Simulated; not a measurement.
# BaThO3 (Pm-3m): a soft mode frozen in

Aim: this structure of BaThO3 (Pm-3m) is to be tested for unstable modes, and one is followed downhill.

Method: DFT PBEsol, scalar-relativistic, plane waves, PAW.

The database entry behind the starting cell is an old determination (1934), so it need not match the best structure at ambient conditions.

### 1. The starting structure

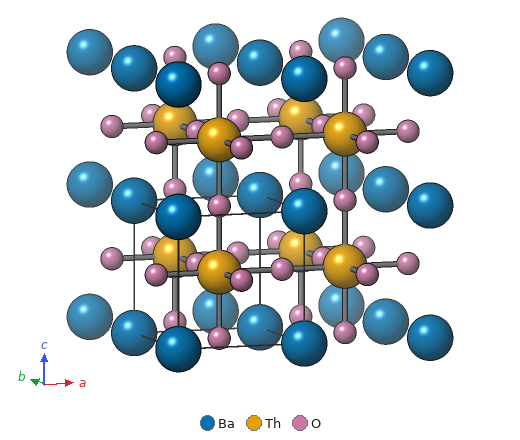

The starting structure, seen slightly off an axis (barium blue, thorium orange, oxygen pink). 2×2×2 cells are drawn. Some periodic images of atoms are drawn too.

### 2. Phonons on a q mesh

Stability and thermal properties need the whole zone. Linear response on a 4×4×4 q mesh gives force constants as far as a supercell of that size would, and the tensors from the zone-centre run are typed in so that the long-range dipole term is interpolated apart.

input.yaml reads:

```yaml
crystal:
  lattice:
    - [4.48, 0.0, 0.0]
    - [0.0, 4.48, 0.0]
    - [0.0, 0.0, 4.48]
  atoms:
    - { symbol: Ba, position: [0.0, 0.0, 0.0] }
    - { symbol: Th, position: [0.5, 0.5, 0.5] }
    - { symbol: O, position: [0.5, 0.5, 0.0] }
    - { symbol: O, position: [0.0, 0.5, 0.5] }
    - { symbol: O, position: [0.5, 0.0, 0.5] }
kpoints:
  mp_grid: { grid: [8, 8, 8] }
hamiltonian:
  xc: pbesol
scf:
  occupations: { method: fixed }
output:
  eigenvalues: true
phonons:
  method: dfpt
  qmesh: [4, 4, 4]
  temperatures: { t_max: 400, t_step: 50 }
  qpath:
    path:
      - [[0.0, 0.0, 0.0], [0.0, 0.5, 0.0], [0.5, 0.5, 0.0], [0.0, 0.0, 0.0], [0.5, 0.5, 0.5], [0.0, 0.5, 0.0]]
      - [[0.5, 0.5, 0.5], [0.5, 0.5, 0.0]]
    npoints: 10
  non_analytic_term:
    high_frequency_dielectric_tensor: [[4.4035, 0.0, 0.0], [0.0, 4.4035, 0.0], [0.0, 0.0, 4.4035]]
    born_effective_charges:
      - { species: Ba, tensor: [[2.7732, 0.0, 0.0], [0.0, 2.7732, 0.0], [0.0, 0.0, 2.7732]] }
      - { species: Th, tensor: [[5.0264, 0.0, 0.0], [0.0, 5.0264, 0.0], [0.0, 0.0, 5.0264]] }
      - { species: O, tensor: [[-1.5887, 0.0, 0.0], [0.0, -1.5887, 0.0], [0.0, 0.0, -4.6221]] }
      - { species: O, tensor: [[-4.6221, 0.0, 0.0], [0.0, -1.5887, 0.0], [0.0, 0.0, -1.5887]] }
      - { species: O, tensor: [[-1.5887, 0.0, 0.0], [0.0, -4.6221, 0.0], [0.0, 0.0, -1.5887]] }
    source: "zone-centre run at this cell"
```

The run is started by

```
$ dft run input.yaml --threads 8 --pin off --max-ram 16384MiB --backend cpu --events-out ev --progress --plain --runs-dir out
```

Numbers of over 12 decimals in the logs are rounded to 6 here.

The log of the run:

```text
Engine: dft, aarch64-unknown-linux-gnu
Pseudopotentials: kind: paw
Pseudopotential: Ba, paw, valence charge 10, recommended cutoff 420 eV (normal), Ba.paw
Pseudopotential: Th, paw, valence charge 12, recommended cutoff 420 eV (normal), Th.paw
Pseudopotential: O, paw, valence charge 6, recommended cutoff 420 eV (normal), O.paw
Functional definition: PBEsol
  exchange = pbesol_x
  correlation = pbesol_c
Crystal: 5 atoms, lattice volume = 89.915 Å³
Basis set: ecut = 420 eV, 1791 PW (Γ), exchange–correlation on 60×60×60 points (8 copies of the dense FFT grid, shifted against one another)
Bands: 25, of which v1, the nominal top of the filled ones, is band 20 counted from 1 (19 counted from 0)
Symmetry: 48 space group operations
k-points: 35 of 512
Non-local potential: Ba, projectors of the file, l = 0: 3, l = 1: 2, l = 2: 2, l = 3: 2
Non-local potential: Th, projectors of the file, l = 0: 3, l = 1: 2, l = 2: 2, l = 3: 3
Non-local potential: O, projectors of the file, l = 0: 2, l = 1: 2, l = 2: 1
PAW form: soft (Blöchl's): semilocal exchange-correlation on the pseudo side does not see the compensation charge
PAW frozen core: Ba, regenerated for the run's functional, and the local potential with it (the file was generated under x = pbe(κ = 0.804, μ = 0.219515), c = pbe(β = 0.066725))
PAW frozen core: Th, regenerated for the run's functional, and the local potential with it (the file was generated under x = pbe(κ = 0.804, μ = 0.219515), c = pbe(β = 0.066725))
PAW frozen core: O, regenerated for the run's functional, and the local potential with it (the file was generated under x = pbe(κ = 0.804, μ = 0.219515), c = pbe(β = 0.066725))
PAW one-centre angular grid: Ba, 194 points (default); XC on 64 Gauss nodes
PAW one-centre angular grid: Th, 590 points (default); XC on 64 Gauss nodes
PAW one-centre angular grid: O, 110 points (default); XC on 64 Gauss nodes
Initial density: superposition of atomic densities (neutral atoms: chi_scale 0, normalization atom), corrected by the library's trained network
Initial wavefunctions: pseudopotential atomic-orbital guess
Functional: x = pbesol(κ = 0.804, μ = 0.123457), c = pbesol(β = 0.046)
SCF iter   1: F=—  HF=-20610.060581 eV  |F-HF|=—  |Δ(HF+E_count)|=         —  Δρ=1.58e-2  dr2=2.01e-1  ethr=1.77e-3  ⟨swp⟩=5.3  Hψ=3984  notcnv=0  defer=69
preconditioner: auto → Resta (q_TF=auto, 2.384 Å⁻¹)  ε∞=4.4  [insulator: Δε(μ)=2.664 eV  Ē_g=12.828 eV  n_scr=18 (ndim 8)  ℏωp=23.5 eV  f_vac=0.001  ε∞_Penn≈4.4]
SCF iter   2: F=—  HF=-20610.017630 eV  |F-HF|=—  |Δ(HF+E_count)|=   4.30e-2  Δρ=5.44e-3  dr2=1.84e-2  ethr=5.03e-4  ⟨swp⟩=2.5  Hψ=1765  notcnv=0  defer=92
SCF iter   3: F=—  HF=-20610.013556 eV  |F-HF|=—  |Δ(HF+E_count)|=   4.07e-3  Δρ=1.11e-3  dr2=1.10e-3  ethr=4.60e-5  ⟨swp⟩=2.5  Hψ=1328  notcnv=0  defer=99
SCF iter   4: F=—  HF=-20610.013446 eV  |F-HF|=—  |Δ(HF+E_count)|=   1.10e-4  Δρ=1.75e-4  dr2=1.34e-5  ethr=2.74e-6  ⟨swp⟩=2.9  Hψ=1655  notcnv=0  defer=99
SCF iter   5: F=—  HF=-20610.013448 eV  |F-HF|=—  |Δ(HF+E_count)|=   2.75e-6  Δρ=5.34e-5  dr2=3.51e-6  ethr=3.35e-8  ⟨swp⟩=2.0  Hψ=1540  notcnv=0  defer=94
SCF iter   6: F=—  HF=-20610.013446 eV  |F-HF|=—  |Δ(HF+E_count)|=   1.97e-6  Δρ=1.26e-5  dr2=2.27e-7  ethr=8.76e-9  ⟨swp⟩=2.1  Hψ=1185  notcnv=0  defer=59
SCF iter   7: F=—  HF=-20610.013446 eV  |F-HF|=—  |Δ(HF+E_count)|=  6.66e-10  Δρ=1.71e-6  dr2=5.26e-9  ethr=5.67e-10  ⟨swp⟩=2.5  Hψ=1488  notcnv=0  defer=59
SCF iter   8: F=—  HF=-20610.013446 eV  |F-HF|=—  |Δ(HF+E_count)|=  7.28e-11  Δρ=3.03e-7  dr2=7.38e-11  ethr=1.32e-11  ⟨swp⟩=2.0  Hψ=1441  notcnv=0  defer=59
SCF iter   9: F=-20610.013446 eV  HF=-20610.013446 eV  |F-HF|=1.09e-11  |Δ(HF+E_count)|=  1.46e-11  Δρ=4.52e-8  dr2=1.77e-12  ethr=1.00e-12  ⟨swp⟩=14.5  Hψ=6493  notcnv=0
SCF 1 converged in 9 iterations: F = -20610.013446 eV  dr2 = 1.77e-12
  greatest PAW one-centre occupation: 0.981 electrons in one spin orbital (limit 2), on the Th atom at site 1 (counted from 0), in its partial waves of l = 0
NSCF: frozen V_eff on 35 k-points
NSCF: frozen V_eff on 125 k-points
DFPT response loops at q = (0, 0, 0) (fractional): preconditioner auto → none (the input reference at scf.mixing.eps_inf says where Resta's filter doesn't serve); β = 0.50; Broyden in place of MSR1
NSCF: frozen V_eff on 400 k-points
DFPT response loops at q = (0, 0, 0.25) (fractional): preconditioner auto → Resta (q_TF=auto, 2.384 Å⁻¹)  ε∞=4.5 (no band partly filled); β = 1.00, the filter's whole step (`scf.mixing.beta` (0.50) is not read by the response loops at its default; to damp them type it under 1.00, their step now; it binds the ground state too); Broyden in place of MSR1
NSCF: frozen V_eff on 250 k-points
DFPT response loops at q = (0, 0, -0.5) (fractional): mixed as the last ones told, above
NSCF: frozen V_eff on 640 k-points
DFPT response loops at q = (0, 0.25, 0.25) (fractional): mixed as the last ones told, above
NSCF: frozen V_eff on 400 k-points
DFPT response loops at q = (0, 0.25, -0.5) (fractional): mixed as the last ones told, above
NSCF: frozen V_eff on 250 k-points
DFPT response loops at q = (0, -0.5, -0.5) (fractional): mixed as the last ones told, above
NSCF: frozen V_eff on 1024 k-points
DFPT response loops at q = (0.25, 0.25, 0.25) (fractional): mixed as the last ones told, above
NSCF: frozen V_eff on 640 k-points
DFPT response loops at q = (0.25, 0.25, -0.5) (fractional): mixed as the last ones told, above
NSCF: frozen V_eff on 400 k-points
DFPT response loops at q = (0.25, -0.5, -0.5) (fractional): mixed as the last ones told, above
NSCF: frozen V_eff on 250 k-points
DFPT response loops at q = (-0.5, -0.5, -0.5) (fractional): mixed as the last ones told, above
SCF converged after 9 iterations
Free energy (F): -20610.013446 eV
Harris-Foulkes:  -20610.013446 eV  (|F-HF|=1.09e-11)
Internal energy: -20610.013446 eV  (E = F + TS)
E sigma→0 (E₀):  -20610.013446 eV
Fermi energy:    10.170502 eV
--- Per-component energies (eV) ---
  E_band       = -20.509732
  E_kinetic    = 928.731737
  E_local      = -1749.453036  (includes V_loc(G=0)·N_el)
  E_nonlocal   = 364.812600
  E_hartree    = 613.512172
  E_xc         = -776.307577
  E_vxc        = -599.978630  (∫ρ·V_xc dr)
  E_paw        = -17471.502492  (= ΣΔE_a)
  E_vpaw       = -191.654002  (= ΣTr[D̂ρ^β])
  E_aug_tail   = 0.007285  (compensation charges beyond the density's cutoff)
  E_ewald      = -2520.208761
  E_core_change = 0.394625  (= ΣΔE_core)
  E_smearing   = -0.000000  (= −TS)
  E_closure    = 0.000000  (closes the sum)
  Σ components = -20610.013446   (vs F -20610.013446, Δ=0.00e0)
--- Band table (eV; the first three rows and the last of 35) ---
  k-point 0: bands = [... 16 lower, 8.0248, 10.1705, 10.1705, 10.1705, 13.0752, 13.0752, 13.2114, 13.5609, ... 1 higher]
  k-point 1: bands = [... 16 lower, 7.9830, 9.7310, 10.1313, 10.1313, 13.2685, 13.2764, 13.5371, 13.6314, ... 1 higher]
  k-point 2: bands = [... 16 lower, 7.8720, 8.7135, 10.0483, 10.0483, 13.7414, 13.7731, 13.8364, 14.4184, ... 1 higher]
  k-point 34: bands = [... 16 lower, 7.1840, 8.9978, 8.9978, 8.9978, 13.9485, 13.9485, 13.9485, 14.9910, ... 1 higher]
--- Phonons (Γ-DFPT): 4 representative perturbations + reference (Σ response iterations 12) ---
  ASR residual: 3.230e-5 → 0.000e0 eV/Å²; symmetrization residual: 2.222e-6 eV/Å²
  ASR residual per site (eV/Å²): 1.57e-5 1.17e-5 3.23e-5 3.23e-5 3.23e-5
  Γ frequencies (cm⁻¹): -132.75 -132.75 -132.75 -117.83 -117.83 -117.83 0.00 0.00 0.00 119.38 119.38 119.38 536.63 536.63 536.63
--- Phonons (arbitrary-q DFPT): 10 irreducible q on the 4×4×4 mesh ---
  q = [0.0000, 0.0000, 0.0000] (star 1, of the zone-centre solve; hermiticity 2.66e-7, symmetrization 1.10e-13): -132.75 -132.75 -132.75 -117.83 -117.83 -117.83 -0.00 -0.00 0.00 119.38 119.38 119.38 536.63 536.63 536.63
  q = [0.0000, 0.0000, 0.2500] (star 6, 9 solved perturbations in 1560 linear systems a pass and spin channel, the states on 200 of 512 k-point pairs; hermiticity 1.25e-7, symmetrization 6.62e-14): -116.14 -116.14 -93.12 -93.12 -92.75 46.03 46.03 79.68 106.25 114.06 114.06 209.43 537.08 537.08 706.53
  q = [0.0000, 0.0000, -0.5000] (star 3, 9 solved perturbations in 975 linear systems a pass and spin channel, the states on 125 of 512 k-point pairs; hermiticity 1.12e-7, symmetrization 4.42e-11): -93.06 -93.06 -81.08 -81.08 -60.55 81.94 81.94 97.00 106.34 106.34 126.62 250.44 537.48 537.48 720.54
  q = [0.0000, 0.2500, 0.2500] (star 12, 9 solved perturbations in 2460 linear systems a pass and spin channel, the states on 320 of 512 k-point pairs; hermiticity 1.46e-7, symmetrization 8.89e-15): -160.69 -122.66 -93.10 -68.55 -54.13 52.06 75.46 94.31 108.66 144.47 168.45 235.77 536.96 537.43 736.29
  q = [0.0000, 0.2500, -0.5000] (star 12, 15 solved perturbations on 200 of 512 k-point pairs; hermiticity 1.13e-7, symmetrization 4.65e-11): -171.01 -111.61 -95.75 -57.05 -32.76 83.23 89.30 99.42 102.43 168.60 194.24 262.12 536.30 537.74 754.22
  q = [0.0000, -0.5000, -0.5000] (star 3, 9 solved perturbations in 975 linear systems a pass and spin channel, the states on 125 of 512 k-point pairs; hermiticity 1.55e-7, symmetrization 5.37e-11): -198.25 -124.44 -124.44 35.02 77.67 85.30 85.30 104.16 104.16 210.67 210.67 277.03 534.28 537.96 778.08
  q = [0.2500, 0.2500, 0.2500] (star 8, 4 solved perturbations in 1376 linear systems a pass and spin channel, the states on 512 of 512 k-point pairs; hermiticity 6.47e-8, symmetrization 4.80e-14): -166.33 -154.31 -154.31 -57.23 -57.23 51.21 138.12 138.12 139.71 181.96 181.96 241.07 535.74 535.74 761.41
  q = [0.2500, 0.2500, -0.5000] (star 12, 9 solved perturbations in 2460 linear systems a pass and spin channel, the states on 320 of 512 k-point pairs; hermiticity 4.89e-8, symmetrization 4.75e-11): -178.73 -167.13 -154.58 -59.98 -57.16 35.30 136.90 145.99 182.77 193.42 205.46 256.71 534.51 534.53 778.84
  q = [0.2500, -0.5000, -0.5000] (star 6, 9 solved perturbations in 1560 linear systems a pass and spin channel, the states on 200 of 512 k-point pairs; hermiticity 4.63e-8, symmetrization 5.34e-11): -203.28 -176.37 -176.37 -56.85 -56.85 -22.47 146.06 181.67 181.67 222.40 222.40 260.38 531.39 532.97 797.56
  q = [-0.5000, -0.5000, -0.5000] (star 1, 4 solved perturbations in 350 linear systems a pass and spin channel, the states on 125 of 512 k-point pairs; hermiticity 6.40e-8, symmetrization 5.31e-11): -208.30 -208.30 -208.30 -57.32 -57.32 -57.32 190.31 190.31 190.31 243.27 243.27 243.27 528.46 528.46 813.22
  sum rule: each row above includes the acoustic sum rule's correction from the zone centre's row sums; it moved no ω² by more than (0.74 cm⁻¹)²
  mesh force constants: q→R imaginary residual 1.12e-18; ASR residual 3.230e-5 → 0.000e0 eV/Å²; symmetrization residual 3.197e-14 eV/Å²
  interpolated dispersion: 63 rows × 15 modes
  density of states and harmonic sums: on the 16×16×16 q-mesh, interpolated from the force constants of a 4×4×4 supercell (with the dipole–dipole term of supplied tensors)
  largest difference from the sums on the solved wave vectors: F 8.19e-3 eV, S 2.97e-5 and C_V 8.69e-6 eV/K
  zero-point energy: 0.176013 eV/cell   skipped modes (ω ≤ 0): 826, of them read as no rigid motion or as one in doubt: 823 (4.974e0 modes/cell left out, lowest -208.30 cm⁻¹)   left out of the sums: 3.32e-1 of the cell's modes: C_V's classical limit lies that fraction below 3 k_B per atom; for a crystal, a wire or a layer, F and S can be off by more, and a phonons.interpolated_qmesh denser along its periods is the remedy for the sampling
```

The job ended after 8.9 min (8 threads of Arm Neoverse V1, shared host; peak memory 3 GiB).

The column dr2 measures how far the density is from self-consistency, as an energy; F and HF (Harris–Foulkes) agree once it is small.

This step gave:

```
gap on the k-mesh                                       : 2.905 eV
volume per atom                                         : 17.98 Å³
sum-rule residual before enforcement                    : 3.23e-5 eV/Å²
lowest frequency on the path                            : -208.3 cm⁻¹
point group                                             : m-3m
highest frequency on the path or at a solved wavevector : 813.2 cm⁻¹
highest optical mode at the zone centre (no LO-TO term) : 536.6 cm⁻¹
lowest optical zone-centre mode                         : -132.8 cm⁻¹
lowest mode on the q mesh (acoustic modes at Γ apart)   : -208.3 cm⁻¹
```

Frequencies (cm⁻¹) solved at each irreducible wavevector; negative means imaginary. Frequencies by wavevector, by row:

```
q in reciprocal lattice units  star  mode 1  mode 2  mode 3  mode 4  mode 13  mode 14  mode 15
                        0 0 0     1  -132.8  -132.8  -132.8  -117.8    536.6    536.6    536.6
                     0 0 0.25     6  -116.1  -116.1   -93.1   -93.1    537.1    537.1    706.5
                     0 0 -0.5     3   -93.1   -93.1   -81.1   -81.1    537.5    537.5    720.5
                  0 0.25 0.25    12  -160.7  -122.7   -93.1   -68.5      537    537.4    736.3
                  0 0.25 -0.5    12    -171  -111.6   -95.8     -57    536.3    537.7    754.2
                  0 -0.5 -0.5     3  -198.2  -124.4  -124.4      35    534.3      538    778.1
               0.25 0.25 0.25     8  -166.3  -154.3  -154.3   -57.2    535.7    535.7    761.4
               0.25 0.25 -0.5    12  -178.7  -167.1  -154.6     -60    534.5    534.5    778.8
               0.25 -0.5 -0.5     6  -203.3  -176.4  -176.4   -56.9    531.4      533    797.6
               -0.5 -0.5 -0.5     1  -208.3  -208.3  -208.3   -57.3    528.5    528.5    813.2
```

Interpolated from a 4×4×4 q mesh, with the LO-TO term (at Γ the limit along the path; where Γ stands inside the path, tables give the limit on arrival). Phonon branches along the path, in cm⁻¹:

```
    point  branch 1  branch 2  branch 3  branch 4  branch 12  branch 13  branch 14  branch 15
        Γ      -133      -133      -118      -118        157        537        537        692
        X       -93       -93       -81       -81        250        538        538        720
        M      -198      -124      -124        35        277        534        538        778
        Γ      -133      -133      -118      -118        157        537        537        692
        R      -208      -208      -208       -57        243        528        528        813
        X       -93       -93       -81       -81        250        538        538        720
jump to R      -208      -208      -208       -57        243        528        528        813
        M      -198      -124      -124        35        277        534        538        778
```

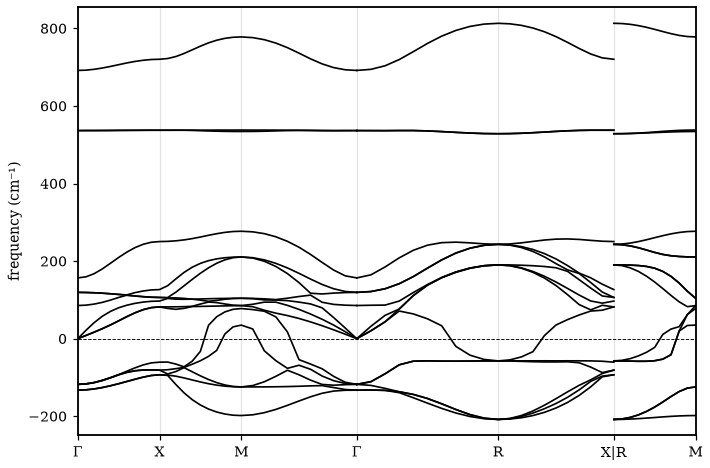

Phonon branches along the path.

Symmetry leaves 10 wavevectors to solve. The lowest mode among them, the acoustic zeros apart, lies at q = (-0.5, -0.5, -0.5) and is imaginary, 208.3i cm⁻¹, so the energy falls along it.

### 3. The mode frozen in, largest atomic shift 0 Å

The mode followed lies at q = (-0.5, -0.5, -0.5) with frequency 208.3i cm⁻¹ and is 3-fold degenerate, the softest among the wavevectors solved. At small amplitude the distorted cell has space group no. 74 by a symmetry search on the positions. The undistorted cell that holds it gives the zero of energy on the same k mesh.

System of this step: BaThO3. Symmetry: Pm-3m, No. 221, cubic system. Conventional cell: a = 4.480 Å, b = 4.480 Å, c = 4.480 Å, α = 90.00°, β = 90.00°, γ = 90.00°. Nearest to Ba lie 12 O at 3.17 Å. Nearest to Th lie 6 O at 2.24 Å. Nearest to O lie 2 Th at 2.24 Å and 4 Ba at 3.17 Å. Farther neighbours and most contacts between anions are not listed.

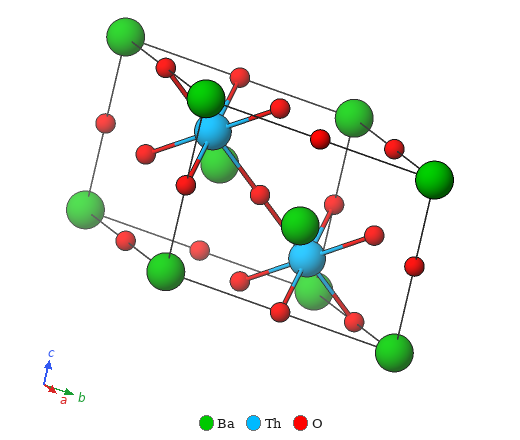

The cell of this step (barium green, thorium blue, oxygen red). Some periodic images of atoms are drawn too.

input.yaml reads:

```yaml
crystal:
  lattice:
    - [4.48, 4.48, 0.0]
    - [4.48, 0.0, 4.48]
    - [4.48, 0.0, -4.48]
  atoms:
    - { symbol: Ba, position: [0.0, 0.0, 0.0] }
    - { symbol: Ba, position: [0.0, 0.5, 0.5] }
    - { symbol: Th, position: [0.5, 0.25, 0.75] }
    - { symbol: Th, position: [0.5, 0.75, 0.25] }
    - { symbol: O, position: [0.5, 0.0, 0.0] }
    - { symbol: O, position: [0.5, 0.5, 0.5] }
    - { symbol: O, position: [0.5, 0.0, 0.5] }
    - { symbol: O, position: [0.5, 0.5, 0.0] }
    - { symbol: O, position: [0.0, 0.5, 0.0] }
    - { symbol: O, position: [0.0, 0.0, 0.5] }
kpoints:
  mp_grid: { grid: [6, 6, 6] }
hamiltonian:
  xc: pbesol
scf:
  occupations: { method: gaussian, width: 0.02 }
output:
  forces: true
  stress: true
  eigenvalues: true
```

The log of the run:

```text
[...]
Crystal: 10 atoms, lattice volume = 179.831 Å³
Basis set: ecut = 420 eV, 3527 PW (Γ), exchange–correlation on 90×90×90 points (8 copies of the dense FFT grid, shifted against one another)
Bands: 50, of which v1, the nominal top of the filled ones, is band 40 counted from 1 (39 counted from 0)
Symmetry: 96 space group operations
[...]
k-points: 16 of 216
[...]
k-point 0: bands = [... 36 lower, 8.9978, 10.1706, 10.1706, 10.1706, 13.0752, 13.0752, 13.2115, 13.5610, ... 5 higher]
  k-point 1: bands = [... 36 lower, 8.9141, 9.9243, 9.9243, 9.9512, 13.3100, 13.3100, 13.5692, 13.8176, ... 5 higher]
  k-point 2: bands = [... 36 lower, 8.6987, 9.2907, 9.2907, 9.3730, 13.7501, 13.7501, 14.1021, 14.3894, ... 5 higher]
  k-point 15: bands = [... 36 lower, 8.8246, 9.1818, 9.8327, 9.9024, 14.6411, 14.6428, 14.6748, 14.8849, ... 5 higher]
[key lines of the parts left out:]
SCF converged after 6 iterations
Free energy (F): -41220.026628 eV
Fermi energy:    11.622923 eV
P = ⅓ Tr σ = 5.4575 GPa (54.575 kbar)
```

It took 1.9 s on 8 threads; peak memory 0.75 GiB.

Numbers from this step:

* pressure: 5.457 GPa
* energy from the undistorted cell: 0 meV/atom

At this level the gap is 2.90 eV on the k-mesh of the self-consistent run, which can miss the band edges.

(Continued in part 2 of 3.)

[Logs are printed without paths, hosts, clocks, repeated set-up lines and the standing remarks that a program may print on its own settings, such as how far it seeks lower states.]

[Hosts, paths, dates, database ids (printed as entryN), source tags and the programs' standing remarks are cut or masked in the printed files.]
